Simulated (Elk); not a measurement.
**MoP: optical spectrum from first principles**

Aim: the dielectric function of MoP, and the optical constants that follow from it.

Calculated with Elk 11.2.3 (patched build); DFT, LDA, all-electron APW+lo, Dirac cores, scalar-relativistic bands, independent-particle optical response without local fields.

## (1) The starting structure

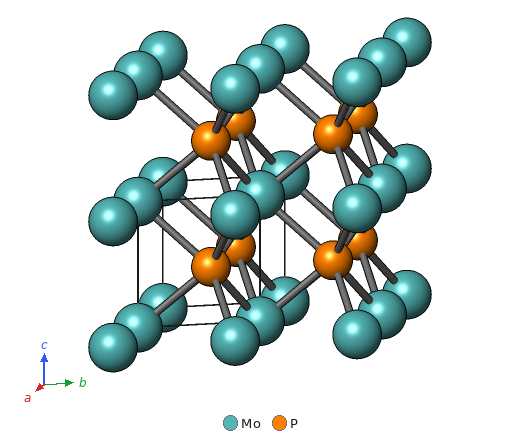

The cell as given, slightly off an axis (molybdenum teal, phosphorus orange). 2×2×2 cells are drawn. Bonds to atoms that aren't drawn are left out. Some periodic images of atoms are drawn too.

## (2) Ground state

First the ground state: is it a metal or has it a gap?

This step: DFT, LDA, all-electron APW+lo, Dirac cores, scalar-relativistic bands, ground state (Elk 11.2.3 (patched build)).

elk.in

```
tasks
  0
  120

xctype
  3

nempty
  12

lorbcnd
  .true.

rgkmax
  7.0

swidth
  0.0018375

maxscl
  100

epsengy
  1e-05

sppath
  './'

avec
  6.090587299672 0.000000000000 0.000000000000
  -3.045293649836 5.274603325483 0.000000000000
  0.000000000000 0.000000000000 6.030116063681

atoms
  2
  'Mo.in'
  1
  0.000000000000 0.000000000000 0.000000000000   0.000 0.000 0.000
  'P.in'
  1
  0.333333333333 0.666666666667 0.500000000000   0.000 0.000 0.000

ngridk
  12 12 10
```

Run with:

```
> OMP_NUM_THREADS=4 elk
```

Numbers of over 12 decimals in the logs are rounded to 6 here.

What it wrote:

```text
┌─────────────────────────┐
│ Elk code version 11.2.3 │
└─────────────────────────┘

All units are atomic (Hartree, Bohr, etc.)

┌─────────────────────────────────────────────────┐
│ Ground-state run starting from atomic densities │
└─────────────────────────────────────────────────┘

Lattice vectors :
   6.090587300       0.000000000       0.000000000
  -3.045293650       5.274603325       0.000000000
   0.000000000       0.000000000       6.030116064

Reciprocal lattice vectors :
   1.031622239      0.5956073774      -0.000000000
   0.000000000       1.191214755       0.000000000
   0.000000000      -0.000000000       1.041967558

Unit cell volume      :    193.7200837
Brillouin zone volume :    1.280456877

Muffin-tin inner radius fraction :   0.1000000000E-01

Nuclei treated as point charges

Species : 1 (Mo)
 parameters loaded from : Mo.in
 name : molybdenum
 nuclear charge    :   -42.00000000
 electronic charge :    42.00000000
 atomic mass :    174887.9214
 muffin-tin radius :    2.481930436
 number of radial points in muffin-tin :    597
 inner part over the whole radius :   0.9898853444E-02
 number on inner part of muffin-tin    :    424
 approximate nuclear radius :   0.8334154960E-04
 number of mesh points to nuclear radius :    211
 atomic positions (lattice), magnetic fields (Cartesian) :
  1 :   0.00000000  0.00000000  0.00000000    0.00000000  0.00000000  0.00000000

Species : 2 (P)
 parameters loaded from : P.in
 name : phosphorus
 nuclear charge    :   -15.00000000
 electronic charge :    15.00000000
 atomic mass :    56461.71230
 muffin-tin radius :    2.100094984
 number of radial points in muffin-tin :    397
 inner part over the whole radius :   0.9935635272E-02
 number on inner part of muffin-tin    :    277
 approximate nuclear radius :   0.6081821256E-04
 number of mesh points to nuclear radius :    125
 atomic positions (lattice), magnetic fields (Cartesian) :
  1 :   0.33333333  0.66666667  0.50000000    0.00000000  0.00000000  0.00000000

Total number of atoms per unit cell :    2
Total muffin-tin volume :    102.8385497
 ratio of muffin-tin to unit cell volume :   0.5308615798

Spin treatment :
 spin-unpolarised

Number of Bravais lattice symmetries :   24
Number of crystal symmetries         :   12
Crystal has no inversion symmetry
Complex Hermitian eigensolver will be used

k-point grid :     12    12    10
k-point offset :    0.000000000       0.000000000       0.000000000
k-point set is reduced with full crystal symmetry group
Total number of k-points :      186

Muffin-tin radius times maximum |G+k| :    7.000000000
 using average radius
Maximum |G+k| for APW functions       :    3.055417358
Maximum (1/2)|G+k|²                   :    4.667787615
Maximum |G| for potential and density :    12.00000000
Constant for pseudocharge density :    7
 order of it for each species :   14  14
 order of it for pair densities of each species (exact exchange by exxq0 0: 14) :   11   7
Radial integration step length :    1

G-vector grid sizes :     24    24    24
Number of G-vectors :     5681

Maximum angular momentum used for
 APW functions            :    8
 outer part of muffin-tin :    6
 inner part of muffin-tin :    2

Total nuclear charge    :   -57.00000000
Total core charge       :    38.00000000
Total valence charge    :    19.00000000
Total excess charge     :    0.000000000
Total electronic charge :    57.00000000

Effective Wigner radius, rₛ :   0.9326894429

Number of empty states         :     24
Total number of valence states :     34
Total number of core states    :     38

Conduction state local-orbitals added automatically
Third-order local-orbitals added for an l without core states : F
Total number of local-orbitals :    121

Exchange-correlation functional :      3     0     0
 Perdew-Wang/Ceperley-Alder, Phys. Rev. B 45, 13244 (1992)
 gradient requirement :    0
 local density approximation (LDA)

Smearing type :    3
 Fermi-Dirac
Smearing width :   0.1837500000E-02
Effective electronic temperature (K) :    580.2366081

Mixing type :    3
 Broyden mixing, J. Phys. A: Math. Gen. 17, L317 (1984)

Kohn-Sham potential initialised from atomic data

┌──────────────────────────────┐
│ Self-consistent loop started │
└──────────────────────────────┘

┌─────────────────┐
│ Loop number : 1 │
└─────────────────┘

Energies :
 Fermi                       :     0.319091
 sum of occupied eigenvalues :     -2592.8520749261
 electron kinetic            :      4529.9681316515
 core electron kinetic       :      4427.7876381076
 Coulomb                     :     -8775.3377084827
 Coulomb potential           :     -6939.5484685420
 nuclear-nuclear             :     -568.87943182364
 electron-nuclear            :     -9487.9452483216
 Hartree                     :      1281.4869716625
 Madelung                    :     -5305.5634742117
 xc potential                :     -183.27173803555
 exchange                    :     -136.53559124490
 correlation                 :     -5.070971
 electron entropic           :    -0.21865195562699E-03
 total energy                :     -4386.9763580982

Density of states at Fermi energy :    17.66380368
 (states/Hartree/unit cell)

Estimated indirect band gap :   0.2086878067E-02
 from k-point 33 to k-point 32
Estimated direct band gap   :   0.1974627944E-01
 at k-point 33

Charges :
 core                        :    38.00000000
 valence                     :    19.00000000
 interstitial                :    3.564967054
 muffin-tins (core leakage)
  species : 1 (Mo)
   atom 1                    :    39.80879681     ( -0.4336905647E-05)
  species : 2 (P)
   atom 1                    :    13.62623614     (  0.5927022843E-03)
 total in muffin-tins        :    53.43503295
 total calculated charge     :    56.99791645
 total charge                :    57.00000000
 error                       :   0.2083547999E-02

┌─────────────────┐
│ Loop number : 2 │
└─────────────────┘

Energies :
 Fermi                       :     0.319501
 sum of occupied eigenvalues :     -2592.8852799112
 electron kinetic            :      4529.9490012244
 core electron kinetic       :      4427.8081723218
 Coulomb                     :     -8775.4576687826
 Coulomb potential           :     -6939.4204228076
 nuclear-nuclear             :     -568.87943182364
 electron-nuclear            :     -9488.3215391226
 Hartree                     :      1281.7433021637
 Madelung                    :     -5305.7474573788
 xc potential                :     -183.41385832800
 exchange                    :     -136.54273241625
 correlation                 :     -5.071175
 electron entropic           :    -0.22099823908002E-03
 total energy                :     -4387.1227956560

Density of states at Fermi energy :    17.89022472
 (states/Hartree/unit cell)

Estimated indirect band gap :   0.2083818677E-02
 from k-point 33 to k-point 32
Estimated direct band gap   :   0.2003012066E-01
 at k-point 33

Charges :
 core                        :    38.00000000
 valence                     :    19.00000000
 interstitial                :    3.560606612
 muffin-tins (core leakage)
  species : 1 (Mo)
   atom 1                    :    39.82506629     ( -0.4339075197E-05)
  species : 2 (P)
   atom 1                    :    13.61432710     (  0.5930246207E-03)
 total in muffin-tins        :    53.43939339
 total calculated charge     :    56.99791792
 total charge                :    57.00000000
 error                       :   0.2082075455E-02

RMS change in Kohn-Sham potential (target) :   0.2246554883     (  0.1000000000E-05)
Absolute change in total energy (target)   :   0.1464375578     (  0.1000000000E-04)

[... 13 loops left out ...]

┌──────────────────┐
│ Loop number : 16 │
└──────────────────┘

Energies :
 Fermi                       :     0.437441
 sum of occupied eigenvalues :     -2587.9704552119
 electron kinetic            :      4534.7101845365
 core electron kinetic       :      4428.2763006974
 Coulomb                     :     -8779.3195578442
 Coulomb potential           :     -6934.6955126638
 nuclear-nuclear             :     -568.87943182364
 electron-nuclear            :     -9501.0778466841
 Hartree                     :      1290.6377206636
 Madelung                    :     -5311.9718015123
 xc potential                :     -187.98512708473
 exchange                    :     -136.80746877550
 correlation                 :     -5.079132
 electron entropic           :    -0.26734457817129E-03
 total energy                :     -4386.4962412784

Density of states at Fermi energy :    24.22452271
 (states/Hartree/unit cell)

Estimated indirect band gap :   0.1530293233E-02
 from k-point 146 to k-point 94
Estimated direct band gap   :   0.2652126190E-01
 at k-point 31

Charges :
 core                        :    38.00000000
 valence                     :    19.00000000
 interstitial                :    3.383386738
 muffin-tins (core leakage)
  species : 1 (Mo)
   atom 1                    :    40.36962201     ( -0.4399460057E-05)
  species : 2 (P)
   atom 1                    :    13.24699126     (  0.5751812693E-03)
 total in muffin-tins        :    53.61661326
 total calculated charge     :    56.99809199
 total charge                :    57.00000000
 error                       :   0.1908012061E-02

RMS change in Kohn-Sham potential (target) :   0.5788606304E-07 (  0.1000000000E-05)
Absolute change in total energy (target)   :   0.4002069545E-05 (  0.1000000000E-04)

Convergence targets achieved

┌──────────────────┐
│ Loop number : 17 │
└──────────────────┘

Energies :
 Fermi                       :     0.437441
 sum of occupied eigenvalues :     -2587.9704580491
 electron kinetic            :      4534.7101806601
 core electron kinetic       :      4428.2762967117
 Coulomb                     :     -8779.3195570756
 Coulomb potential           :     -6934.6955121737
 nuclear-nuclear             :     -568.87943182364
 electron-nuclear            :     -9501.0778456990
 Hartree                     :      1290.6377204470
 Madelung                    :     -5311.9718009888
 xc potential                :     -187.98512653551
 exchange                    :     -136.80746876748
 correlation                 :     -5.079132
 electron entropic           :    -0.26734454945335E-03
 total energy                :     -4386.4962443789

Density of states at Fermi energy :    24.22451930
 (states/Hartree/unit cell)

Estimated indirect band gap :   0.1530304635E-02
 from k-point 146 to k-point 94
Estimated direct band gap   :   0.2652127196E-01
 at k-point 31

Charges :
 core                        :    38.00000000
 valence                     :    19.00000000
 interstitial                :    3.383386698
 muffin-tins (core leakage)
  species : 1 (Mo)
   atom 1                    :    40.36962198     ( -0.4399459378E-05)
  species : 2 (P)
   atom 1                    :    13.24699132     (  0.5751812231E-03)
 total in muffin-tins        :    53.61661330
 total calculated charge     :    56.99809199
 total charge                :    57.00000000
 error                       :   0.1908011677E-02

┌──────────────────────────────┐
│ Self-consistent loop stopped │
└──────────────────────────────┘

Warning : core states of species 2 leak from the muffin-tin :   0.5751812231E-03

Wrote STATE.OUT
```

Run time: 35 s. Hardware: 4 threads of Arm Neoverse N1, shared host; peak memory 0.09 GiB; 2.2 min of CPU time.

Numbers from this step:

| Property | Result |
| --- | --- |
| total energy | -4386 Ha |
| Fermi energy | 11.90 eV |
| DOS at the Fermi level | 0.8902 states/eV/cell |

There are states at the Fermi level within the smearing, so the occupations stay smeared and the carriers get a Drude term.

## (3) Independent particles

The spectrum is a sum over vertical transitions between filled and empty bands at the fixed density, so many empty bands are needed.

This step: DFT, LDA, all-electron APW+lo, Dirac cores, scalar-relativistic bands, independent-particle optical response without local fields (Elk 11.2.3 (patched build)).

Edit elk.in of step 2 so:

```diff
@@ -1,4 +1,10 @@
 tasks
-  0
-  120
+  121
+
+optcomp
+  1 1
+  3 3
+
+intraband
+  .true.
 
@@ -17,9 +23,7 @@
 swidth
-  0.0018375
+  0.0055124
 
-maxscl
-  100
-
-epsengy
-  1e-05
+wplot
+  400 100 0
+  0.0 0.58799
```

Run with:

```
> OMP_NUM_THREADS=4 elk
```

What it wrote:

```text
┌─────────────────────────────────┐
│ Elk code version 11.2.3 started │
└─────────────────────────────────┘

┌────────────────────┐
│ Current task : 121 │
└────────────────────┘
Info(checkmt): changed muffin-tin radius of species 1 (Mo) from   2.6000 to   2.4819
Info(checkmt): changed muffin-tin radius of species 2 (P) from   2.2000 to   2.1001

Info(dielectric):
 dielectric tensor written to EPSILON_ij.OUT
 optical conductivity written to SIGMA_ij.OUT
 plasma frequency written to PLASMA_ij.OUT
 for components
  i = 1, j = 1
  i = 3, j = 3

┌──────────────────┐
│ Elk code stopped │
└──────────────────┘
```

Run time: 4.8 s. Hardware: 4 threads; peak memory 0.04 GiB; 19 s of CPU time.

This step gave:

```
Drude plasma energy, first axis : 5.263 eV
```

The Im ε has structure finer than the step of the table below, so its rows give means over 1 eV, whole bins alone (the curve runs from 0.32 to 16.0 eV). Peaks (eV: height): E ∥ x 2.6: 19.4, 6.1: 15.8; E ∥ z 1.8: 21.7, 2.9: 18.9, 5.4: 27.0.

Sum at mesh points, not converged in k. Im ε against photon energy; means over each step:

```tsv
photon energy (eV)	E ∥ x	E ∥ z
1	16.9	11.8
2	15.1	16.0
3	15.2	16.4
4	8.71	12.8
5	12.6	23.5
6	14.7	15.4
7	11.6	8.64
8	5.78	6.62
9	4.44	6.34
10	5.41	4.34
11	4.58	3.49
12	4.01	2.69
13	2.75	2.24
14	1.71	1.23
15	1.05	0.768
```

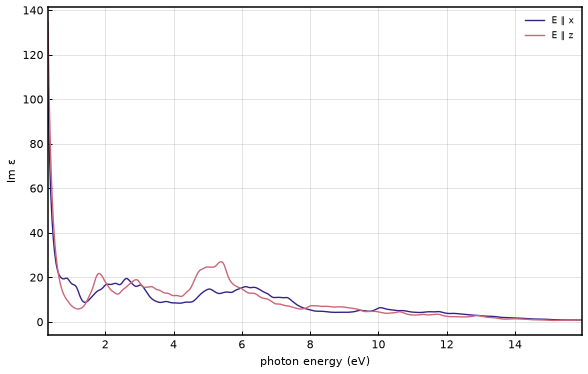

Im ε, plotted against photon energy.

Values under 1 per cm are given as 1; sum at mesh points, not converged in k. Table of absorption coefficient by photon energy:

```tsv
photon energy (eV)	E ∥ x (1/cm)	E ∥ z (1/cm)
1.00	3.6e5	3.6e5
2.00	4.2e5	5.1e5
3.00	7.9e5	7.6e5
4.00	6.4e5	7.3e5
5.00	1.1e6	1.6e6
6.00	1.5e6	2.1e6
7.00	1.9e6	2.0e6
8.00	1.9e6	1.8e6
9.00	1.6e6	2.2e6
10.00	1.9e6	2.2e6
11.00	2.1e6	2.2e6
12.00	2.4e6	2.3e6
13.00	2.4e6	2.5e6
14.00	2.4e6	2.2e6
15.00	2.2e6	2.1e6
```

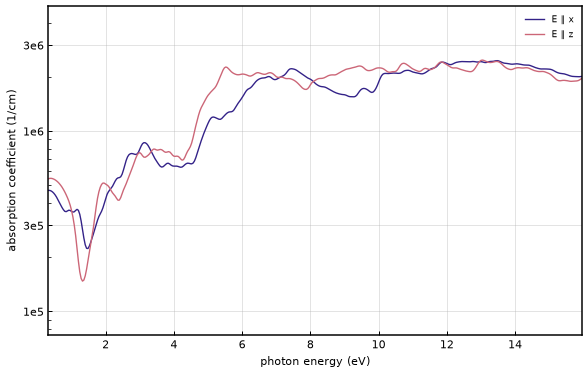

Absorption coefficient against photon energy.

The reflectivity at normal incidence has structure finer than the step of the table below, so its rows give means over 0.5 eV, whole bins alone (the curve runs from 0.32 to 16.0 eV). Peaks (eV: height): E ∥ x 2.68: 49.4, 7.60: 59.6, 10.92: 45.5, 15.12: 64.6; E ∥ z 1.84: 50.2, 5.56: 63.5, 9.52: 57.0, 10.84: 58.4, 12.00: 59.9, 13.60: 68.7, 15.08: 71.5.

Sum at mesh points, not converged in k. Reflectivity at normal incidence against photon energy; means over each step:

```tsv
photon energy (eV)	E ∥ x (%)	E ∥ z (%)
1.0	60.9	67.0
1.5	38.6	38.9
2.0	44.5	46.8
2.5	47.3	42.9
3.0	47.7	46.3
3.5	38.1	43.5
4.0	33.6	39.6
4.5	35.1	44.9
5.0	42.5	53.6
5.5	42.4	61.0
6.0	46.5	59.8
6.5	51.9	59.3
7.0	52.5	59.1
7.5	57.7	54.9
8.0	55.7	46.7
8.5	47.1	49.2
9.0	38.5	51.6
9.5	35.7	55.4
10.0	37.5	54.5
10.5	43.3	52.0
11.0	44.3	55.9
11.5	42.9	52.1
12.0	48.5	58.3
12.5	51.4	54.3
13.0	53.8	55.6
13.5	57.5	65.4
14.0	59.2	63.4
14.5	62.0	67.1
15.0	63.0	69.5
15.5	62.0	60.9
```

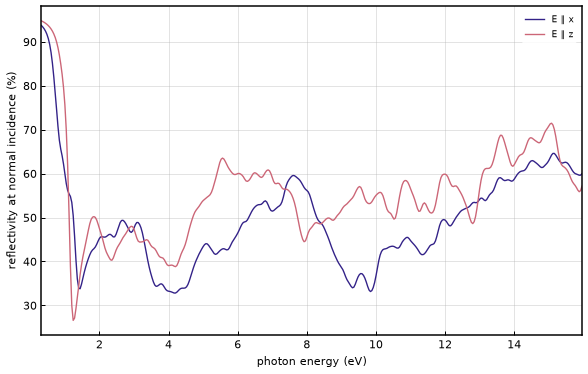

Reflectivity at normal incidence, plotted against photon energy.

The loss function −Im 1/ε at q → 0 has structure finer than the step of the table below, so its rows give means over 1 eV, whole bins alone (the curve runs from 0.32 to 16.0 eV). Peaks (eV: height): E ∥ x 1.4: 0.104, 3.5: 0.105, 9.2: 0.216; E ∥ z 1.2: 0.169, 12.8: 0.222, 15.8: 0.357.

Sum at mesh points, not converged in k. Loss function −Im 1/ε at q → 0 against energy loss; means over each step:

```tsv
energy loss (eV)	E ∥ x	E ∥ z
1	0.0503	0.0490
2	0.0457	0.0438
3	0.0671	0.0481
4	0.0873	0.0552
5	0.0622	0.0371
6	0.0657	0.0546
7	0.0765	0.0796
8	0.114	0.122
9	0.197	0.114
10	0.174	0.134
11	0.178	0.151
12	0.171	0.163
13	0.174	0.178
14	0.184	0.171
15	0.219	0.216
```

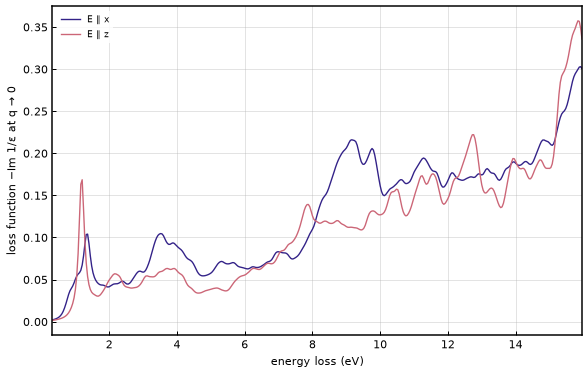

Loss function −Im 1/ε at q → 0 against energy loss.

At chosen wavelengths:

```tsv
wavelength (nm)	n x	k x	R (%) x	1/α x	n z	k z	R (%) z	1/α z
1550	2.18	4.435	70.7	28 nm	1.03	5.681	88.7	22 nm
1064	2.46	3.116	54.6	27 nm	1.58	1.860	37.8	46 nm
800	3.39	1.519	37.2	42 nm	4.15	1.471	42.2	43 nm
633	3.95	2.005	44.6	25 nm	3.66	2.593	48.5	19 nm
365	2.34	2.125	40.3	14 nm	3.38	2.308	44.8	13 nm
308	2.71	1.570	33.2	16 nm	3.31	1.779	39.1	14 nm
248	3.34	2.183	43.4	9.0 nm	3.94	3.121	53.8	6.3 nm
```

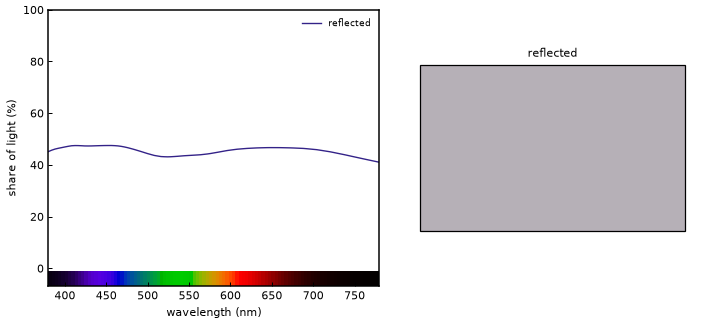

Light reflected across the visible range, with the colour that it makes of daylight (sRGB).

In reflection the computed colour is light grey: x = 0.312, y = 0.320, luminous reflectivity 44 %.

## (4) What came out

- Drude plasma energy, first axis: 5.26 eV

What this shows: At this level (LDA, independent particles) MoP is a metal with a Drude plasma energy of 5.3 eV along x and 6.0 eV along z. The mesh is too coarse to trust the carriers' weight, the reflectivity or the colour to better than tens of per cent. Along x the bare Drude plasma energy is 5.3 eV; Re ε first rises through zero at 1.31 eV, far lower, because interband transitions screen the carriers. Im ε is 10.0 there, so the loss peak at that energy is weak. In reflection the computed colour is light grey: x = 0.312, y = 0.320, luminous reflectivity 44 %. The carriers' damping of 0.15 eV is typed, not computed; at 0.8 eV the carriers give 41 % of Im ε along the first axis; the rest comes from the sum over bands, which at low energy also holds close bands and the noise of the mesh. The sum runs over mesh points 0.20 Å⁻¹ apart with no interpolation, so peaks are partly noise of the mesh, and the Drude plasma energy, a sum over the Fermi surface, isn't converged.

[Machine, clock and banner lines and Python warnings are left out of the logs.]

[Logs are printed without paths, hosts, clocks, repeated set-up lines and the standing remarks that a program may print on its own settings, such as how far it seeks lower states.]

[Hosts, paths, dates, database ids (printed as entryN), source tags and the programs' standing remarks are cut or masked in the printed files.]
